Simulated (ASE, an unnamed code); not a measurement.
# H11RhC6NClO2 (P-1) (88 atoms): cheaper and dearer calculations compared, part 3 of 3

Aim: see how far forces, energy, pressure and gap of H11RhC6NClO2 (P-1) (88 atoms) move when the settings change, and what each change costs. A setting counts as converged where the r.m.s. difference of forces stays under 1 % of the r.m.s. force.

unnamed code; Kohn-Sham DFT, PBE+D3(BJ), PAW (set soft_2), plane waves.

The cell: 44 H, 4 Rh, 24 C, 4 N, 4 Cl and 8 O. The main run has no spin polarisation.

So far, gap on the k-mesh (eV): step 9 (what the reference run shows) 2.88.

## Step 10: Structure statistics

Bonds and neighbours are counted at the geometry of the runs.

Density 1.80 g/cm³, 11.19 Å³ an atom.

g(r), total and by pair (bins of 0.2 Å):

```
r (Å)  total   H-H   H-C   H-O  H-Cl   H-N  H-Rh
 1.00   2.67  0.00  7.80  0.00  0.00  8.10  0.00
 1.20   1.75  0.00  4.67  0.00  0.00  0.00  0.00
 1.40   0.47  0.00  0.00  0.00  0.00  0.00  0.00
 1.60   0.26  0.00  0.00  0.00  0.00  0.00  0.00
 1.80   1.26  4.08  0.00  0.00  0.00  0.00  0.00
 2.00   0.49  0.00  0.75  0.00  0.00  5.70  0.00
 2.20   1.13  0.32  3.23  0.00  0.00  2.44  0.00
 2.40   1.20  3.56  0.00  0.00  1.50  0.00  0.00
 2.60   0.73  0.85  0.90  0.16  1.25  1.25  1.31
 2.80   0.76  0.94  0.39  1.13  0.00  3.49  2.28
 3.00   1.20  2.46  0.46  0.86  2.92  0.00  0.00
 3.20   0.91  0.64  0.93  2.41  2.67  0.00  1.47
 3.40   0.72  0.21  0.47  0.20  2.33  1.53  0.96
 3.60   1.24  1.20  1.50  0.42  2.06  0.00  1.39
 3.80   1.08  0.89  1.13  0.54  1.26  0.59  0.61
 4.00   0.98  0.84  0.80  0.00  0.00  0.00  1.11
 4.20   0.96  0.87  1.07  0.56  2.04  0.76  0.49
 4.40   1.18  1.10  1.23  1.89  0.00  1.47  1.39
 4.60   0.80  0.72  0.95  1.06  1.65  0.95  0.84
 4.80   0.91  0.95  0.45  1.31  2.78  0.59  1.16
 5.00   0.85  0.55  0.96  0.68  0.98  1.34  2.07
 5.20   0.97  1.12  0.80  0.81  1.65  0.92  0.67
 5.40   1.35  1.67  1.13  1.48  0.91  0.53  1.59
 5.60   1.02  1.34  1.12  0.88  0.85  1.21  0.00
 5.80   1.10  0.89  1.64  1.29  0.45  1.73  0.53
 6.00   0.93  0.78  0.96  0.80  0.56  2.21  1.12
 6.20   0.89  0.87  0.96  0.92  1.15  1.44  0.81
 6.40   0.93  0.94  0.71  0.71  1.03  1.14  1.25
```

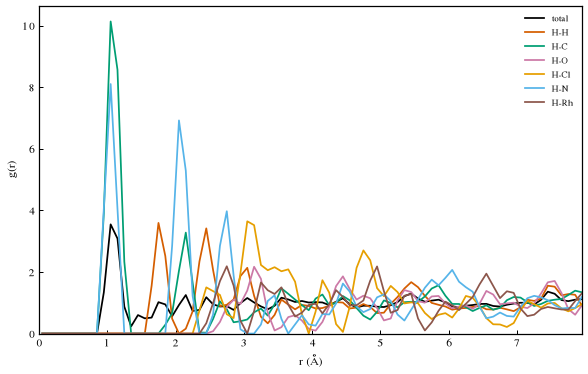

Pair distribution functions, lightly smoothed.

Bonds by pair of elements; cutoffs follow the first minimum of g(r), held within bounds set by covalent radii, and pairs that aren't listed don't count as bonded:

```
pair A-B  cutoff (Å)  bonds  mean length (Å)  spread (Å)  shortest (Å)  B about A  A about B
     H-C        1.34     40             1.09       0.027          1.03      0.909       1.67
     H-N        1.27      4             1.04       0.019          1.01      0.091          1
     C-C        1.85      8             1.51       0.031          1.45      0.667      0.667
     C-O        1.56      8             1.12       0.017          1.09      0.333          1
     C-N        1.79      8             1.47       0.017          1.44      0.333          2
    C-Rh        2.55      8             1.85       0.029          1.80      0.333          2
   Cl-Rh        2.85      4             2.37       0.041          2.31          1          1
    N-Rh        2.58      4             2.12       0.037          2.07          1          1
```

How many atoms have how many bonded neighbours:

```
element  mean   1  2   4
      C  3.33   0  8  16
     Cl     1   4  0   0
      H     1  44  0   0
      N     4   0  0   4
      O     1   8  0   0
     Rh     4   0  0   4
```

With the cutoffs above, 67 % of C atoms have 4, all Cl atoms have 1, all H atoms have 1 and all N atoms have 4 bonded neighbours.

The surroundings of H15, picked at random, nearest first, numbered as they follow in the input and with coordinates relative to it.

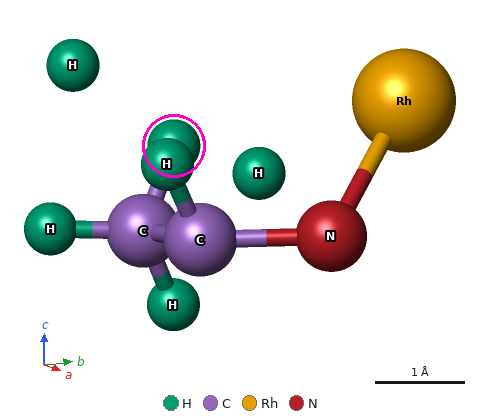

The atoms of the table, within 2.9 Å (arrows a, b, c point along x, y, z); some may hide others; the central atom is ringed.

```
atom      x      y      z  distance (Å)  bonds  Löwdin charge (e)     Fx     Fy  Fz (eV/Å)
 H15   0.00   0.00   0.00          0.00      1               0.17  -0.16  -0.18      -0.45
 C35   0.40  -0.58  -0.86          1.11      4              -0.46   1.71   1.79       1.07
 H17   0.00  -1.55  -0.84          1.77      1               0.22  -0.61  -1.31      -0.10
 H19   0.18  -0.07  -1.80          1.81      1               0.18  -0.38   0.17      -0.38
 C33   1.94  -0.64  -0.68          2.15      4              -0.18  -1.87   0.33       2.55
 H51  -1.44   1.83  -0.72          2.44      1               0.19  -0.42   0.39      -0.06
 H11   2.14  -1.17   0.26          2.45      1               0.18   0.15   0.16      -0.15
Rh23   1.71   2.05   0.68          2.75      4               0.39  -1.31   1.68       0.11
 N37   2.59   0.69  -0.63          2.75      4              -0.29  -1.40  -0.30      -1.88
 H47  -2.89   0.18   0.39          2.92      1               0.18  -0.06  -0.11      -0.48
```

The column of bonds counts only the pairs H-C within 1.34 Å, H-N within 1.27 Å, C-C within 1.85 Å, C-O within 1.56 Å, C-N within 1.79 Å, C-Rh within 2.55 Å, Cl-Rh within 2.85 Å, N-Rh within 2.58 Å; other neighbours, such as metal atoms beside each other in a compound, aren't counted, and periodic images can show an atom twice.

## Step 11: Summary of results

| Property | Result |
| --- | --- |
| free energy per atom | -485.6860 eV/atom |
| density | 1.805 g/cm³ |
| pressure | 3.272 GPa |
| r.m.s. force component | 1.404 eV/Å |
| gap (highest filled to lowest empty level) | 2.879 eV |
| wall time of the 5 DFT runs | 11 min |

What this shows: No finished run tests a higher cutoff or a denser k-mesh on its own, so convergence there is open. Of the numerical variants, support functions medium (0.84 %) stays within 1 % of the reference. Among the changes of functional, dispersion, potentials or spin set against this reference, functional r2SCAN+D3(BJ) (500 eV) moves the forces most, by 245 meV/Å r.m.s. (17 %). In energy the support functions at preset levels lie below plane waves at 420 eV. Their grid holds more waves than that cutoff, so part of the difference is likely the reference's own basis error.

The highest filled and lowest empty levels differ by 2.88 eV on the run's k-points; the mesh holds the band edges only if they fold onto it, so the gap at this level can be narrower or closed, while semilocal functionals tend to narrow gaps against experiment. Forces differ by site in this geometry: C atoms with 2 neighbours bear 4.4 eV/Å on average, against 1.9 eV/Å for those with 4. With the cutoffs above, 67 % of C atoms have 4, all Cl atoms have 1, all H atoms have 1 and all N atoms have 4 bonded neighbours.

Caveats: The geometry starts from published positions, was displaced at random and isn't relaxed at this level: its force components are 1.4 eV/Å r.m.s. The stress is far from hydrostatic: its diagonal is 1.3, 4.8, 3.8 GPa, compression counted positive. The published positions, changed by the recipe (random displacements or longer bonds to H), lie far from the minimum at this level of theory. The pressure of 3.3 GPa belongs to a cell and atoms that aren't relaxed at this level.

Measured cost of this study's runs, whether or not they are used above (H11RhC6NClO2, 88 atoms), on shared hosts:

| program | run | level | k-mesh | cutoff | hardware | wall time |
| --- | --- | --- | --- | --- | --- | --- |
| ASE | building the cell | – | – | – | 1 thread of Intel Xeon at 2.80GHz (Skylake/Cascade Lake) | 1.1 s |
| unnamed code | SCF and DOS | PBE+D3(BJ) | 1×2×1 | 420 eV | 4 threads of Arm Neoverse V1 | 5.6 min |
| unnamed code | SCF and DOS | r2SCAN+D3(BJ) | 1×2×1 | 500 eV | 4 threads of Arm Neoverse V1 | 59 s |
| unnamed code | SCF and DOS | PBE+D3(BJ) | 1×2×1 | 930 eV | 4 threads of Arm Neoverse V1 | 98 s |
| unnamed code | SCF and DOS | PBE | 1×2×1 | 420 eV | 4 threads of Arm Neoverse V1 | 23 s |
| unnamed code | SCF | PBE+D3(BJ), medium-accuracy support functions | 1×2×1 | 464 eV | 4 threads of Arm Neoverse V1 | 2.3 min |

[Logs are printed without paths, hosts, clocks, repeated set-up lines and the standing remarks that a program may print on its own settings, such as how far it seeks lower states.]

[Hosts, paths, dates, database ids (printed as entryN), source tags and the programs' standing remarks are cut or masked in the printed files.]
